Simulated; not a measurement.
# The band structure of BaO₂

BaO₂, orthorhombic, space group Cmmm (No. 65); a = 3.909 Å, b = 6.816 Å and c = 3.460 Å. These bands were taken from an LDA calculation by the program (a plane-wave cutoff of 420 eV and 8 × 8 × 8 k-points). Dots are the computed points. Zero is the top of the valence band.

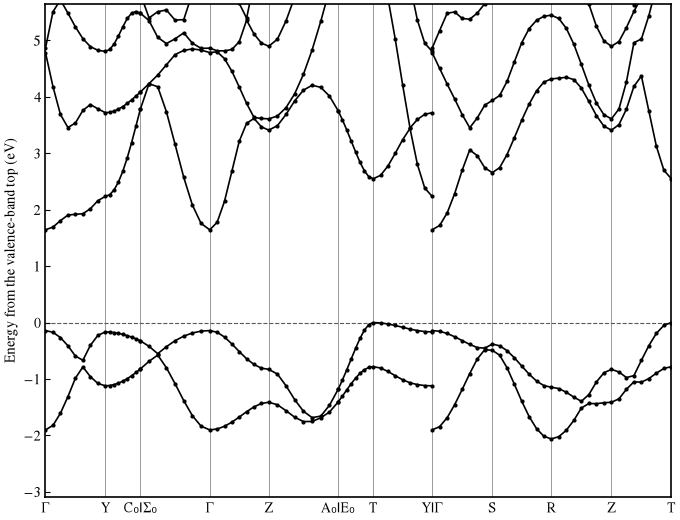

Along this path the valence-band top lies at T and the conduction-band bottom at Γ. The gap between them is 1.64 eV and indirect; the smallest vertical gap is 1.79 eV, at Γ. The top valence bands (2 of them) reach down to −2.1 eV. Gaps from LDA tend to fall short of measured ones, often by a third or more. The run leaves out spin–orbit coupling, which splits some of these bands by up to a few tenths of an eV. The structure is taken as given: this run doesn't tell whether it is the form that the compound takes at room conditions.

```
point  highest filled (eV)  lowest empty (eV)  difference (eV)
    Γ                −0.14               1.64             1.79
    Y                −0.17               2.24             2.40
   C₀                −0.32               3.79             4.11
   Σ₀                −0.32               3.79             4.11
    Z                −0.83               3.41             4.24
   A₀                −1.19               3.76             4.94
   E₀                −1.19               3.76             4.94
    T                 0.00               2.55             2.55
    S                −0.38               2.66             3.04
```

Run time: 3.2 s on 4 threads of Arm Neoverse V2, shared host (SCF, dense-mesh levels and bands, from a saved state, LDA, BaO2, 3 atoms, k-mesh 8×8×8, cutoff 420 eV, dense mesh 12×12×12). The earlier runs whose files it reads are not counted.
